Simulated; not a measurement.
# AlN: from ε₂ to the dielectric constant ε∞

AlN, hexagonal, space group P6₃mc (No. 186), with a = 3.113 Å and c = 4.981 Å. The run used r²SCAN, from independent transitions between the bands, on a mesh of 12 × 12 × 7 k-points with the bands interpolated in between, with Gaussian lines of 0.17 eV full width. The field points along the optic axis.

All transitions between bands add to the electrons' share of the dielectric constant, ε∞, each weighted by the inverse of its energy.

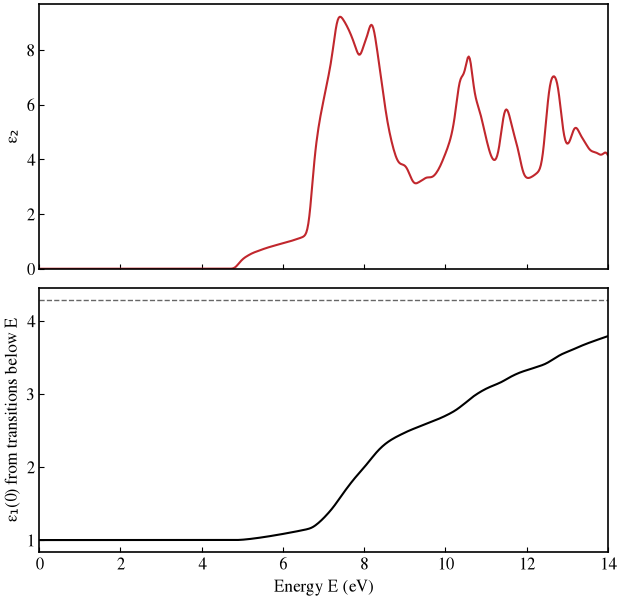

The lower curve adds up the transitions by ε₁(0) = 1 + (2/π) ∫ ε₂(E)/E dE, from zero to the energy on the axis. The dashed line marks where the run's own curve of ε₁ starts, 4.29. Half of what exceeds 1 is reached at 9.8 eV; transitions above 12 eV add 0.97. The integral ends at 3.79; the missing 0.50 belongs to transitions beyond the plot. Weighted with E instead of 1/E, the same integral counts electrons: up to 14 eV it comes to 3.9 electrons for each AlN.

Without local fields ε∞ as a rule comes out larger than with them. Excitons are missing, so measured absorption is stronger near its onset. r²SCAN as a rule gives too small a gap, and with it too large a dielectric constant.

Values given without a source come from calculations.

Cost of the run (SCF, optical response and bands, r2SCAN, AlN, 4 atoms, k-mesh 8×8×5, cutoff 500 eV, dense mesh 12×12×7): 15 s of wall time on 4 threads of Arm Neoverse V2, shared host.
